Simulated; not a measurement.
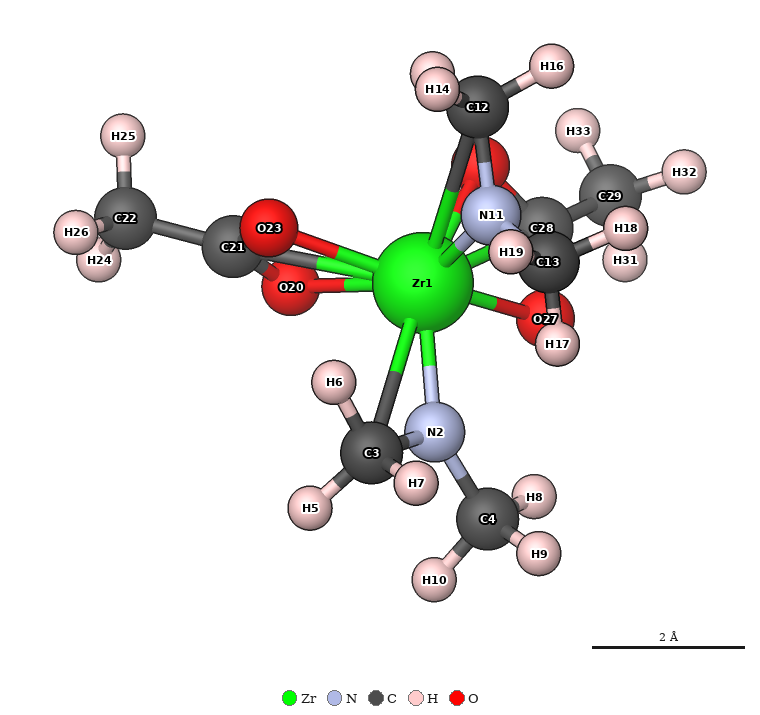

**Figure 1.** The structure (ball-and-stick view, seen at a tilt; atoms are numbered from 1 in the order of the input). Sticks mark near contacts. Bond lengths as drawn: C–C 1.50 Å, C–H 1.10 to 1.12 Å, C–N 1.44 to 1.45 Å, C–O 1.27 to 1.30 Å, C–Zr 2.63 to 3.03 Å, N–Zr 2.03 to 2.05 Å and O–Zr 2.22 to 2.33 Å.

# Run report: C8H18N2O4Zr, single-point calculation

System: C8H18N2O4Zr (cis-Zr(NMe2)2(OAc)2).
Method: RHF/STO-3G.

The geometry comes from this level: PBE-D4/def2-SVP.

Input:
```yaml
crystal:
  periodic: [false, false, false]
  atoms:
    - {symbol: Zr, position_ang: [-0.128218, 0.048234, -0.067542]}
    - {symbol: N, position_ang: [-0.363686, -0.391479, 1.901537]}
    - {symbol: C, position_ang: [0.110072, 0.733532, 2.689015]}
    - {symbol: C, position_ang: [-0.874462, -1.497043, 2.676885]}
    - {symbol: H, position_ang: [-0.698523, 1.191455, 3.309230]}
    - {symbol: H, position_ang: [0.502764, 1.545743, 2.030237]}
    - {symbol: H, position_ang: [0.945128, 0.450441, 3.376279]}
    - {symbol: H, position_ang: [-1.206088, -2.309786, 2.003245]}
    - {symbol: H, position_ang: [-0.098373, -1.909913, 3.367583]}
    - {symbol: H, position_ang: [-1.741521, -1.191314, 3.311753]}
    - {symbol: N, position_ang: [1.913528, 0.094790, -0.259366]}
    - {symbol: C, position_ang: [2.483182, 0.673719, -1.463163]}
    - {symbol: C, position_ang: [2.921567, -0.309004, 0.700724]}
    - {symbol: H, position_ang: [3.105382, 1.574722, -1.240264]}
    - {symbol: H, position_ang: [1.686040, 0.988300, -2.170142]}
    - {symbol: H, position_ang: [3.135638, -0.053382, -2.005533]}
    - {symbol: H, position_ang: [2.449578, -0.753247, 1.599652]}
    - {symbol: H, position_ang: [3.614178, -1.074385, 0.271656]}
    - {symbol: H, position_ang: [3.558493, 0.550174, 1.029203]}
    - {symbol: O, position_ang: [-2.206986, 0.983203, -0.560230]}
    - {symbol: C, position_ang: [-1.660251, 2.127463, -0.625476]}
    - {symbol: C, position_ang: [-2.442560, 3.354809, -1.008274]}
    - {symbol: O, position_ang: [-0.391578, 2.228349, -0.383827]}
    - {symbol: H, position_ang: [-3.525087, 3.188755, -0.862458]}
    - {symbol: H, position_ang: [-2.258069, 3.567987, -2.082078]}
    - {symbol: H, position_ang: [-2.091860, 4.231080, -0.431522]}
    - {symbol: O, position_ang: [-0.797199, -2.095542, -0.380084]}
    - {symbol: C, position_ang: [-0.779040, -1.943737, -1.650644]}
    - {symbol: C, position_ang: [-1.136202, -3.078966, -2.569671]}
    - {symbol: O, position_ang: [-0.414323, -0.807740, -2.120554]}
    - {symbol: H, position_ang: [-1.904264, -3.723022, -2.103653]}
    - {symbol: H, position_ang: [-0.229651, -3.697787, -2.734268]}
    - {symbol: H, position_ang: [-1.477599, -2.696440, -3.548222]}
basis:
  gaussian: {orbitals: STO-3G}
hamiltonian: {xc: hf}
scf: {omitted_lower_state_checks: [starts]}
output: {orbitals: {seedname: orbitals}}
```

Hardware: 2 CPU threads, shared host.

Launch command:
```bash
dft run in.yaml --threads 2 --pin off --events-out ev --progress --plain --max-ram 22528MiB --backend cuda --devices 0, --max-vram 18GiB
```

Output:
```
Functional definition: HF
  name "HF"
  cite "Fock, Z. Phys. 61, 126 (1930) doi:10.1007/BF01340294"
  parent pbe
  exchange = exact_x
  correlation = 0
these checks for a lower state are left out or cut short: starts
1616 factors; integrals over basis functions are off by at most 5.1e-5 eV
mean field evaluation 1: about -114717.7857 eV, gradient 5.7e1 eV
mean field evaluation 2: about -114718.5082 eV, gradient 5.7e1 eV
mean field evaluation 4: about -114728.3744 eV, gradient 3.3e0 eV
mean field evaluation 8: about -114728.4204 eV, gradient 6.2e-4 eV
mean field -114728.42043244 eV, -4216.1916851759 hartree, gradient 1.6e-5 eV, S^2 0.000000; 0 other end points of the search recorded, 0 dependent functions left out
reference -114728.42043244 eV, -4216.1916851759 hartree; 76, 76 occupied and 39, 39 virtual orbitals, 1616 factors
Total energy: -114728.42043244 eV, -4216.1916851759 hartree
Checks for a lower state left out: starts
```

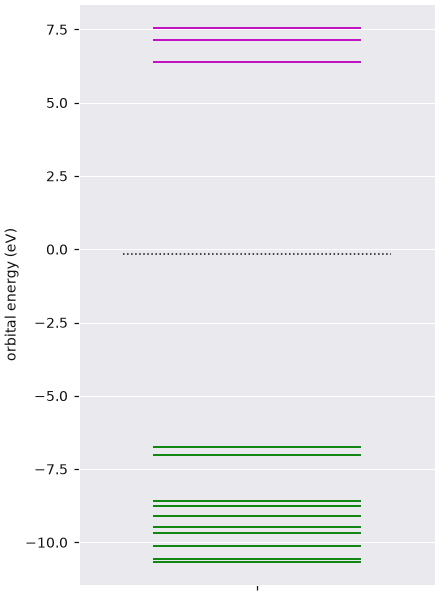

**Figure 2.** Orbital energies near the frontier; the dotted line parts filled from empty levels, and levels within 0.02 eV of each other stand side by side. Highest filled −6.73 eV, lowest empty 6.41 eV, 13.14 eV apart.

Key numbers:

- outcome: converged
- total energy: −114728.4204 eV
- SCF solution under orbital rotations: stable
- HOMO: −6.73 eV
- LUMO: 6.41 eV
- wall time: 1.9 s (CPU time 2.7 s)
- peak memory: 0.93 GiB

Hardware: one NVIDIA H100 GPU, with 2 threads of AMD EPYC 7R13. The machine and GPU were shared with other jobs. The program was a development build.
